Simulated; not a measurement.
# C3H3BrS: a spread of methods and bases, part 2 of 2

Gaussian basis; the settings change from run to run. The steps go on from the part before.

## 9. PBE/def2-TZVPD

Set apart from the defaults: charge +1, multiplicity 2, atoms shaken by 0.15 Å.

The input, in.yaml:

```yaml
crystal:
  periodic: [false, false, false]
  atoms:
    - {symbol: C, position_ang: [0.305476, 1.399681, 0.984907]}
    - {symbol: C, position_ang: [-0.141472, 0.092513, -0.191725]}
    - {symbol: C, position_ang: [-0.054600, -0.594503, -0.706349]}
    - {symbol: S, position_ang: [-0.758270, -2.435779, -0.388590]}
    - {symbol: Br, position_ang: [-0.330249, -0.142166, -2.745015]}
    - {symbol: H, position_ang: [1.512503, 1.626272, 0.930361]}
    - {symbol: H, position_ang: [-0.031964, 2.006180, 1.163298]}
    - {symbol: H, position_ang: [-0.757489, -2.283072, 0.477922]}
basis:
  gaussian: {orbitals: def2-TZVPD}
total_charge: 1
magnetization: {spin_polarized: true, initial_magnetization: 1}
hamiltonian: {xc: {name: PBE}}
output: {forces: true}
```

Started as:

```console
$ dft run in.yaml --threads 4 --pin off --events-out ev --progress --plain --max-ram 10444MiB
```

The log of the run:

```text
Functional definition: PBE
  name "PBE"
  cite "Perdew, Burke & Ernzerhof, Phys. Rev. Lett. 77, 3865 (1996) doi:10.1103/PhysRevLett.77.3865"
  parent pbe
  parameter kappa = 0.804
  parameter beta = 0.06672455060314922
  exchange = pbe_x(kappa = kappa, mu = beta*pi^2/3)
  correlation = pbe_c(beta = beta)
1388 factors; their error is unknown
mean field evaluation 1: about -83859.9952 eV, gradient 1.4e2 eV
mean field evaluation 2: about -82216.2476 eV, gradient 4.2e2 eV
mean field evaluation 4: about -83918.1718 eV, gradient 7.6e1 eV
mean field evaluation 8: about -83966.5886 eV, gradient 4.3e1 eV
mean field evaluation 16: about -83980.8545 eV, gradient 2.6e0 eV
mean field evaluation 32: about -83980.8920 eV, gradient 4.0e-4 eV
mean field evaluation 64: about -83962.0030 eV, gradient 3.5e1 eV
mean field evaluation 96: about -83979.8731 eV, gradient 3.5e0 eV
mean field evaluation 128: about -83980.8664 eV, gradient 2.4e-1 eV
mean field -83980.89199452 eV, -3086.2408565054 hartree, gradient 1.3e-5 eV, S^2 0.835122; 10 other end points of the search recorded, 0 dependent functions left out
the calculation of the forces begins
reference -83980.89204587 eV, -3086.2408583925 hartree; 36, 35 occupied and 205, 206 virtual orbitals, 1388 factors
Total energy: -83980.89204587 eV, -3086.2408583925 hartree
Atom 0 at     0.305476     1.399681     0.984907 Å, force    23.398388   -38.487269   -15.033625 eV/Å
Atom 1 at    -0.141472     0.092513    -0.191725 Å, force    -7.253556    91.458455    69.646624 eV/Å
Atom 2 at    -0.054600    -0.594503    -0.706349 Å, force     7.349341   -88.097220   -65.822938 eV/Å
Atom 3 at    -0.758270    -2.435779    -0.388590 Å, force     0.912081    -6.760516   -47.604080 eV/Å
Atom 4 at    -0.330249    -0.142166    -2.745015 Å, force     0.473590    -0.423633     0.717306 eV/Å
Atom 5 at     1.512503     1.626272     0.930361 Å, force    -2.860211    -1.346720     0.193494 eV/Å
Atom 6 at    -0.031964     2.006180     1.163298 Å, force   -22.158785    35.454826    10.721276 eV/Å
Atom 7 at    -0.757489    -2.283072     0.477922 Å, force     0.139152     8.202076    47.181943 eV/Å
Dipole moment:     0.195877     0.355454     1.107977 e Å
```

Run time: 29 s. Hardware: 4 threads of Arm Neoverse V2, shared host; peak memory 0.8 GiB.

Largest force 115.186 eV/Å, ⟨S²⟩ 0.835.

## 10. r2SCAN/aug-cc-pVTZ

Set apart from the defaults: coordinates scaled by 1.12, D3(BJ) with three-body dispersion, the search for lower states set to light.

The input, in.yaml:

```yaml
crystal:
  periodic: [false, false, false]
  atoms:
    - {symbol: C, position_ang: [0.509933, 1.476514, 0.874551]}
    - {symbol: C, position_ang: [0.120305, 0.412975, -0.040784]}
    - {symbol: C, position_ang: [-0.269241, -0.658278, -0.939883]}
    - {symbol: S, position_ang: [-0.706492, -2.518897, -0.474673]}
    - {symbol: Br, position_ang: [-0.423247, -0.307039, -3.028717]}
    - {symbol: H, position_ang: [1.677774, 1.677508, 1.152736]}
    - {symbol: H, position_ang: [-0.318123, 2.205708, 1.388587]}
    - {symbol: H, position_ang: [-0.487756, -2.352443, 1.005686]}
basis:
  gaussian: {orbitals: aug-cc-pVTZ}
hamiltonian: {xc: {name: r2SCAN}, dispersion: d3bjatm}
scf: {lower_state_search: light}
output: {forces: true}
```

Same command.

The log of the run:

```text
Functional definition: r2SCAN
  name "r2SCAN"
  cite "Furness, Kaplan, Ning, Perdew & Sun, J. Phys. Chem. Lett. 11, 8208 (2020) doi:10.1021/acs.jpclett.0c02405"
  cite "Furness, Kaplan, Ning, Perdew & Sun, J. Phys. Chem. Lett. 11, 9248 (2020) doi:10.1021/acs.jpclett.0c03077"
  parent r2scan
  parameter k0 = 0.174
  parameter k1 = 0.065
  parameter a1 = 4.9479
  exchange = r2scan_x(k0 = k0, k1 = k1, a1 = a1)
  correlation = r2scan_c
1559 factors; their error is unknown
mean field evaluation 1: about -84026.4333 eV, gradient 6.0e1 eV
mean field evaluation 2: about -83931.4590 eV, gradient 1.5e2 eV
mean field evaluation 4: about -84032.7837 eV, gradient 4.0e1 eV
mean field evaluation 8: about -84036.7706 eV, gradient 5.6e-1 eV
mean field evaluation 16: about -84036.7301 eV, gradient 1.5e-3 eV
mean field -84036.73012345 eV, -3088.2928698951 hartree, gradient 5.1e-5 eV, S^2 0.000000; 0 other end points of the search recorded, 0 dependent functions left out
the calculation of the forces begins
reference -84036.73014879 eV, -3088.2928708265 hartree; 36, 36 occupied and 280, 280 virtual orbitals, 1559 factors
Total energy: -84036.78807964 eV, -3088.2949997460 hartree
Atom 0 at     0.509933     1.476514     0.874551 Å, force    -0.829536    -2.249847    -1.981055 eV/Å
Atom 1 at     0.120305     0.412975    -0.040784 Å, force    -0.151896    -0.434627    -0.320385 eV/Å
Atom 2 at    -0.269241    -0.658278    -0.939883 Å, force     1.136189     3.010795     2.879478 eV/Å
Atom 3 at    -0.706492    -2.518897    -0.474673 Å, force     1.001554     2.981560     1.804788 eV/Å
Atom 4 at    -0.423247    -0.307039    -3.028717 Å, force     0.185013    -0.468450     2.612970 eV/Å
Atom 5 at     1.677774     1.677508     1.152736 Å, force    -3.069168    -0.663395    -0.836058 eV/Å
Atom 6 at    -0.318123     2.205708     1.388587 Å, force     2.087305    -2.028128    -1.445251 eV/Å
Atom 7 at    -0.487756    -2.352443     1.005686 Å, force    -0.359460    -0.147908    -2.714487 eV/Å
Dipole moment:     0.104235     0.158795     0.526639 e Å
```

It took 9 s on 4 threads of Arm Neoverse V2, shared host; peak memory 0.58 GiB.

Largest force 4.318 eV/Å, dipole 2.69 D.

## 11. The runs in one table

```csv
level,charge,multiplicity,geometry,functions,energy (eV),time
PBEsol/x2c-TZVPPall,0,1,"relaxed, point charge",225,-84849.342,1.8 s
HSE06/aug-cc-pVDZ,0,1,shaken,159,-84022.992,4.5 s
wPBEh/def2-TZVP,0,1,shaken,196,-84023.597,4.3 s
wB97X/cc-pVDZ,0,1,relaxed,102,-84736.821,3.4 s
PBE/def2-SVPD,0,1,relaxed,152,-84006.573,6.5 s
RPBE/def2-SVP,0,1,relaxed,107,-84020.490,1.1 s
revPBE/aug-cc-pVTZ,-1,2,"relaxed, point charge",316,-84035.152,1.8 min
PBE/def2-TZVPD,1,2,shaken,241,-83980.892,29 s
r2SCAN/aug-cc-pVTZ,0,1,scaled,316,-84036.788,9 s
```

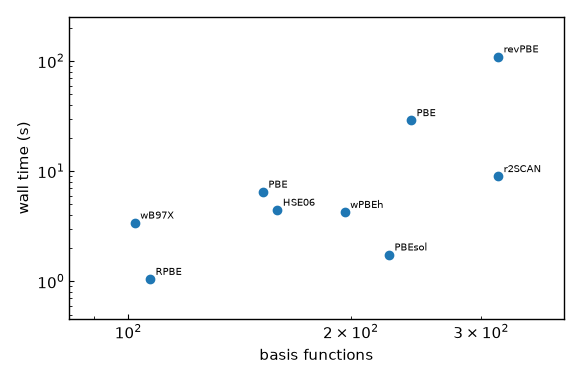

Wall time against the number of basis functions (shared host).

## 12. Summary of results

The summary covers parts 1 to 2.

```
                                         quantity                        value
                                             runs                            9
                                         quickest         RPBE/def2-SVP, 1.1 s
                                          slowest  revPBE/aug-cc-pVTZ, 1.8 min
spread of total energies, same state and geometry                     730.2 eV
                  dipole, same state and geometry               1.96 to 2.09 D
```

revPBE/aug-cc-pVTZ took 105 times as long as RPBE/def2-SVP. The jobs differ in tasks and options as well as level. The totals spread over 730 eV; they can't be compared across methods or bases. Some of these runs are scalar-relativistic and others not, which shifts the totals of all-electron atoms past neon by several eV an atom and more; core potentials, where a basis has them, take the core out of the total altogether. At the PBE0-D4/def2-TZVP geometry and in the same state, the sound runs without point charges leave forces up to 0.94 eV/Å (RPBE/def2-SVP), against 15.4 eV/Å where the atoms were moved.
